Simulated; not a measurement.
# Heat capacity of ZrS₂ from its phonons

ZrS₂, trigonal, space group P3̄m1 (No. 164), a = 3.596 Å and c = 5.652 Å. The phonons behind the curve were computed with LDA by density-functional perturbation theory on 3 × 3 × 2 wavevectors (a plane-wave cutoff of 952 eV and 9 × 9 × 6 k-points).

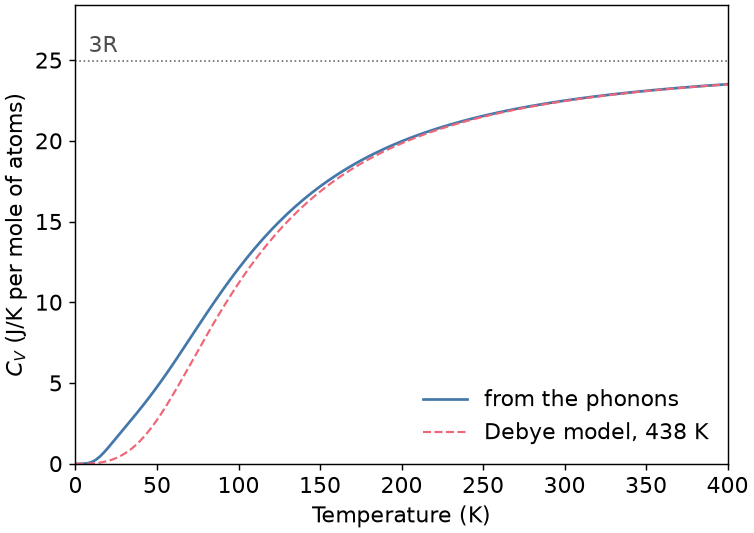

At 300 K the heat capacity is 22.5 J/K per mole of atoms, 90 % of the classical 3R = 24.9. Half of 3R is reached at 103 K and 90 % at 297 K. The highest phonon frequency is 348 cm⁻¹, which corresponds to 501 K: far below that temperature the stiffest modes are hardly excited. The dashed line is a Debye model with 438 K, taken from the second moment of the spectrum. It departs most near 48 K, where it is 2.1 J/K lower than the sum over the computed modes. All of this is harmonic, at constant volume.

The run (DFPT phonons, LDA, ZrS2, 3 atoms, k-mesh 9×9×6, cutoff 952.4 eV, q-mesh 3×3×2) took 5.7 min on 4 threads of Arm Neoverse V2, shared host.
